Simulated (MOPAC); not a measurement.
**C3H6O2 (1,3-dioxolane): PM7-HH**

Aim: the adiabatic ionisation energy of C3H6O2 (1,3-dioxolane) at PM7-HH, from 2 runs. 

The calculation is run with MOPAC 23.2.5.

2 further runs of the same task are left out: 2 set aside as unsound or not needed.

**The experiment to reproduce.**

From CRC Handbook of Chemistry and Physics, for the gas at 298.15 K: heat of formation -71.2 kcal/mol.

The runs below are set against these values where they give the same quantity.

**1. The structure to begin with**

C3H6O2 has 11 atoms, charge 0, and is taken as a singlet. As SMILES, `C1COCO1`. All atoms were displaced at random from a relaxed shape. The run starts from this shape.

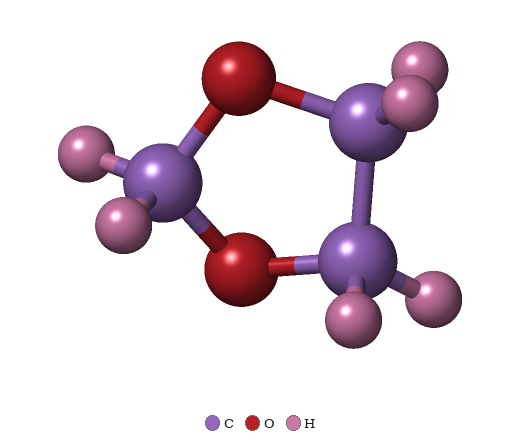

The structure, seen from a chosen angle (carbon purple, oxygen red, hydrogen pink).

**2. A structure relaxation at PM7-HH**

run.mop

```
PM7-HH MULLIK EF DISP GNORM=0.05 BONDS CYCLES=300 AUX(PRECISION=6) T=10M THREADS=1
C3H6O2 optimise
C1COCO1
C      0.005474     0.992521    -0.471963
C     -0.016363    -0.425577    -0.949725
O     -0.576779    -1.118410     0.127067
C     -0.067915    -0.494430     1.259906
O     -0.000923     0.871974     0.964834
H      0.912654     1.544486    -0.775417
H     -0.862277     1.554291    -0.757711
H     -0.624248    -0.602536    -1.853028
H      1.017901    -0.813172    -1.140869
H      0.938061    -0.875213     1.474965
H     -0.743176    -0.673429     2.108246
```

On the command line:

```sh
$ mopac run.mop
```

run.out:

```text
MOPAC v23.2.5
PM7-HH CALCULATION RESULTS
[...]
 *  GNORM      - EXIT WHEN GRADIENT NORM DROPS BELOW 0.050
[...]
           Empirical Formula: C3 H6 O2  =    11 atoms
      MOLECULAR POINT GROUP   :   C1
[...]
 CYCLE:     1 TIME:   0.008 TIME LEFT: 10.00M  GRAD.:    91.044 HEAT: -68.23457
[...]
 CYCLE:    56 TIME:   0.000 TIME LEFT: 10.00M  GRAD.:     0.040 HEAT: -73.99288
[...]
     SCF FIELD WAS ACHIEVED
[...]
                              SUM =        -73.99288 KCAL/MOL = FINAL HEAT OF FORMATION
          TOTAL ENERGY            =      -1039.68694 EV
          ELECTRONIC ENERGY       =      -3594.88789 EV
          CORE-CORE REPULSION     =       2555.20094 EV
          COSMO AREA              =        104.07 SQUARE ANGSTROMS
          COSMO VOLUME            =         88.94 CUBIC ANGSTROMS
          GRADIENT NORM           =          0.04020          =       0.01212 PER ATOM
          IONIZATION POTENTIAL    =         10.017588 EV
          HOMO LUMO ENERGIES (EV) =        -10.018  1.802
          NO. OF FILLED LEVELS    =         15
          MOLECULAR WEIGHT        =         74.0792         POINT GROUP:  C1
[...]
                             CARTESIAN COORDINATES
   1    C        0.079650810     1.006895314    -0.457998473
   2    C       -0.092541868    -0.420076867    -1.007005065
   3    O       -0.340505067    -1.240734619     0.130396030
   4    C       -0.095394823    -0.475794416     1.296650227
   5    O       -0.092131401     0.897500595     0.951663064
   6    H        1.096740375     1.417722281    -0.622475513
   7    H       -0.716781340     1.706432238    -0.785554356
   8    H       -0.991743696    -0.543008947    -1.645238467
   9    H        0.824752414    -0.816108660    -1.488594209
  10    H        0.907432616    -0.742602382     1.686483076
  11    H       -0.957684301    -0.635282782     1.973462466
           Empirical Formula: C3 H6 O2  =    11 atoms
[...]
              NET ATOMIC CHARGES AND DIPOLE CONTRIBUTIONS
  ATOM NO.   TYPE          CHARGE      No. of ELECS.   s-Pop       p-Pop
    1          C          -0.063867        4.0639     1.10443     2.95944
    2          C          -0.063762        4.0638     1.10441     2.95936
    3          O          -0.435780        6.4358     1.87916     4.55662
    4          C           0.189665        3.8103     1.12469     2.68564
    5          O          -0.435420        6.4354     1.87916     4.55626
    6          H           0.134267        0.8657     0.86573
    7          H           0.143676        0.8563     0.85632
    8          H           0.143478        0.8565     0.85652
    9          H           0.134425        0.8656     0.86557
   10          H           0.116777        0.8832     0.88322
   11          H           0.136542        0.8635     0.86346
 DIPOLE           X         Y         Z       TOTAL
 POINT-CHG.     0.765     0.464    -1.431     1.688
 HYBRID        -0.080    -0.049     0.152     0.178
 SUM            0.685     0.415    -1.279     1.510
[...]
 * JOB ENDED NORMALLY *
[...]
```

Run time: 0.18 s. Hardware: 1 thread of Arm Neoverse N1, shared host.

Steps, from the record of the run:

| step | energy from the first frame kept (eV) | largest force (eV/Å) |
| --- | --- | --- |
| 0 | 0.0000 | 2.0982 |
| 3 | -0.1284 | 1.7390 |
| 6 | -0.1847 | 0.3434 |
| 9 | -0.1978 | 0.5067 |
| 12 | -0.2251 | 0.2288 |
| 15 | -0.2442 | 0.1551 |
| 18 | -0.2480 | 0.0450 |
| 21 | -0.2482 | 0.0047 |
| 24 | -0.2482 | 0.0046 |
| 27 | -0.2482 | 0.0098 |
| 30 | -0.2483 | 0.0060 |
| 33 | -0.2484 | 0.0103 |
| 36 | -0.2487 | 0.0319 |
| 39 | -0.2486 | 0.0644 |
| 42 | -0.2493 | 0.0140 |
| 45 | -0.2496 | 0.0219 |
| 48 | -0.2494 | 0.0769 |
| 51 | -0.2491 | 0.0867 |
| 54 | -0.2497 | 0.0040 |
| 55 | -0.2497 | 0.0009 |

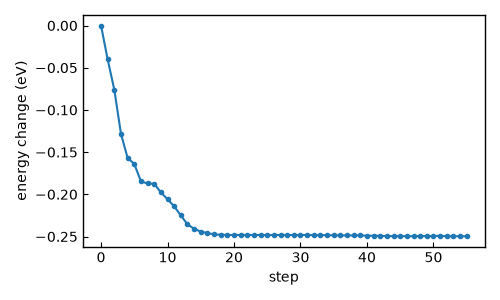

Energy along the run.

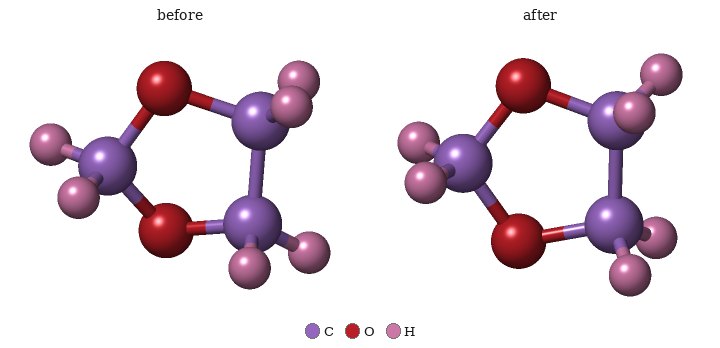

Before and after, at one scale.

After the run. Bond lengths: C1–C2 1.539 Å, C2–O3 1.424 Å, O3–C4 1.416 Å, C1–O5 1.424 Å, C4–O5 1.416 Å, C1–H6 1.109 Å, C1–H7 1.109 Å, C2–H8 1.110 Å, C2–H9 1.109 Å, C4–H10 1.109 Å, C4–H11 1.108 Å. Some angles: C1–C2–O3 105.6°, C2–C1–O5 105.6°, C2–O3–C4 108.4°, O3–C4–O5 108.9°, C1–O5–C4 108.4°, C1–C2–H8 113.5°, C1–C2–H9 113.2°, O3–C2–H8 104.7°, O3–C2–H9 106.6°, C2–C1–H6 113.2°.

**3. The doublet cation: a structure relaxation at PM7-HH**

run.mop

```
pm7-hh charge=1 disp gnorm=0.05 uhf cycles=300 aux(precision=6) t=10m threads=1
PM7-HH optimise

C      0.079651 +1     1.006895 +1    -0.457998 +1
C     -0.092542 +1    -0.420077 +1    -1.007005 +1
O     -0.340505 +1    -1.240735 +1     0.130396 +1
C     -0.095395 +1    -0.475794 +1     1.296650 +1
O     -0.092131 +1     0.897501 +1     0.951663 +1
H      1.096740 +1     1.417722 +1    -0.622476 +1
H     -0.716781 +1     1.706432 +1    -0.785554 +1
H     -0.991744 +1    -0.543009 +1    -1.645238 +1
H      0.824752 +1    -0.816109 +1    -1.488594 +1
H      0.907433 +1    -0.742602 +1     1.686483 +1
H     -0.957684 +1    -0.635283 +1     1.973462 +1
```

On the command line:

```sh
$ mopac run.mop
```

run.out, shortened:

```text
MOPAC v23.2.5
PM7-HH CALCULATION RESULTS
[...]
 *  GNORM      - EXIT WHEN GRADIENT NORM DROPS BELOW 0.050
[...]
           Empirical Formula: C3 H6 O2  =    11 atoms
      MOLECULAR POINT GROUP   :   C1
[...]
 CYCLE:     1 TIME:   0.016 TIME LEFT: 10.00M  GRAD.:    71.320 HEAT:  149.4864
[...]
 CYCLE:    39 TIME:   0.000 TIME LEFT: 10.00M  GRAD.:     0.043 HEAT:  145.1822
[...]
     SCF FIELD WAS ACHIEVED
[...]
                              SUM =        145.18219 KCAL/MOL = FINAL HEAT OF FORMATION
          TOTAL ENERGY            =      -1030.18624 EV
          ELECTRONIC ENERGY       =      -3584.62369 EV
          CORE-CORE REPULSION     =       2554.43745 EV
          COSMO AREA              =        103.77 SQUARE ANGSTROMS
          COSMO VOLUME            =         88.43 CUBIC ANGSTROMS
          GRADIENT NORM           =          0.04276          =       0.01289 PER ATOM
          IONIZATION POTENTIAL    =         15.840666 EV
          ALPHA SOMO LUMO (EV)    =        -16.922 -5.014
          BETA  SOMO LUMO (EV)    =        -15.841 -8.940
          NO. OF ALPHA ELECTRONS  =         15
          NO. OF BETA  ELECTRONS  =         14
          MOLECULAR WEIGHT        =         74.0792         POINT GROUP:  C2v
[...]
                             CARTESIAN COORDINATES
[...]
              NET ATOMIC CHARGES AND DIPOLE CONTRIBUTIONS
  ATOM NO.   TYPE          CHARGE      No. of ELECS.   s-Pop       p-Pop
    1          C          -0.118806        4.1188     1.12976     2.98904
    2          C          -0.119321        4.1193     1.12985     2.98947
    3          O          -0.108282        6.1083     1.88698     4.22131
    4          C           0.043352        3.9566     1.15630     2.80035
    5          O          -0.110025        6.1100     1.88690     4.22313
    6          H           0.206747        0.7933     0.79325
    7          H           0.206972        0.7930     0.79303
    8          H           0.206849        0.7932     0.79315
    9          H           0.207145        0.7929     0.79285
   10          H           0.292676        0.7073     0.70732
   11          H           0.292692        0.7073     0.70731
 DIPOLE           X         Y         Z       TOTAL
 POINT-CHG.    -0.029    -0.175     0.436     0.470
 HYBRID        -0.015    -0.093     0.245     0.263
 SUM           -0.044    -0.268     0.681     0.733
[...]
 * JOB ENDED NORMALLY *
[...]
```

Wall time 0.16 s (1 thread of Arm Neoverse N1, shared host).

The path in brief:

| step | energy from the first frame kept (eV) | largest force (eV/Å) |
| --- | --- | --- |
| 0 | 0.0000 | 2.1687 |
| 2 | -0.0932 | 1.5320 |
| 4 | -0.1400 | 0.6167 |
| 6 | -0.1498 | 0.3126 |
| 8 | -0.1554 | 0.3716 |
| 10 | -0.1614 | 0.2152 |
| 12 | -0.1676 | 0.1683 |
| 14 | -0.1795 | 0.1269 |
| 16 | -0.1856 | 0.0709 |
| 18 | -0.1865 | 0.0159 |
| 20 | -0.1866 | 0.0084 |
| 22 | -0.1866 | 0.0134 |
| 24 | -0.1866 | 0.0047 |
| 26 | -0.1866 | 0.0033 |
| 28 | -0.1866 | 0.0038 |
| 30 | -0.1866 | 0.0059 |
| 32 | -0.1866 | 0.0028 |
| 34 | -0.1866 | 0.0018 |
| 36 | -0.1866 | 0.0043 |
| 38 | -0.1866 | 0.0011 |

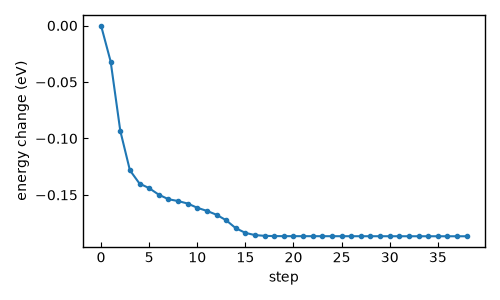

Energy along the run.

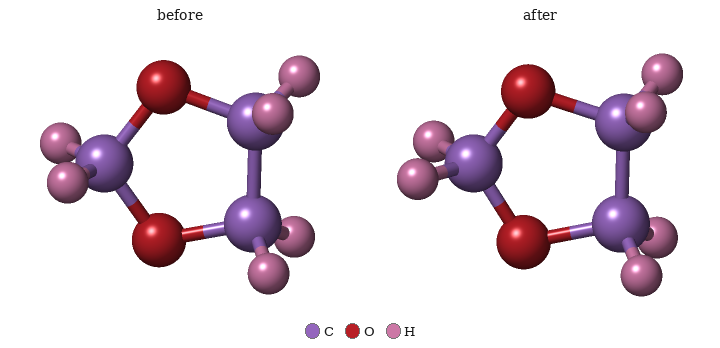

Before and after, at one scale.

After the run. Bond lengths: C1–C2 1.526 Å, C2–O3 1.449 Å, O3–C4 1.366 Å, C1–O5 1.449 Å, C4–O5 1.366 Å, C1–H6 1.120 Å, C1–H7 1.120 Å, C2–H8 1.120 Å, C2–H9 1.120 Å, C4–H10 1.159 Å, C4–H11 1.160 Å. Some angles: C1–C2–O3 104.9°, C2–C1–O5 104.9°, C2–O3–C4 108.8°, O3–C4–O5 112.6°, C1–O5–C4 108.8°, C1–C2–H8 114.8°, C1–C2–H9 114.8°, O3–C2–H8 105.0°, O3–C2–H9 105.0°, C2–C1–H6 114.8°.

**4. Summary of results**

Level: PM7-HH.

| quantity | value |
| --- | --- |
| run 1, PM7-HH: total energy at the end | -38.20779 Eh |
| run 1, PM7-HH: dipole moment | 1.51 D |
| run 1, PM7-HH: HOMO energy | -10.02 eV |
| run 1, PM7-HH: LUMO energy | 1.80 eV |
| run 1, PM7-HH: HOMO–LUMO gap | 11.82 eV |
| run 1, PM7-HH: dispersion energy | -1.13 kJ/mol |
| run 1, PM7-HH: heat of formation | -74.0 kcal/mol |
| doublet cation: total energy at the end | -37.85865 Eh |
| doublet cation: HOMO energy (over α and β) | -15.84 eV |
| doublet cation: LUMO energy (over α and β) | -8.94 eV |
| doublet cation: dispersion energy | -1.18 kJ/mol |
| doublet cation: heat of formation | 145.2 kcal/mol |
| doublet cation: ⟨S²⟩ | 0.755 |
| adiabatic ionisation energy (to the doublet cation, no zero-point term) | 9.504 eV |

What this shows: The adiabatic ionisation energy (to the doublet cation, no zero-point term) is 9.50 eV (917 kJ/mol). The optimisation (run 1, PM7-HH) took 55 steps and changed the energy by -0.250 eV. The measured heat of formation at 298 K is -71.2 kcal/mol (CRC Handbook of Chemistry and Physics); the method is off by -2.8 kcal/mol. The optimisation (doublet cation) took 38 steps and changed the energy by -0.187 eV.
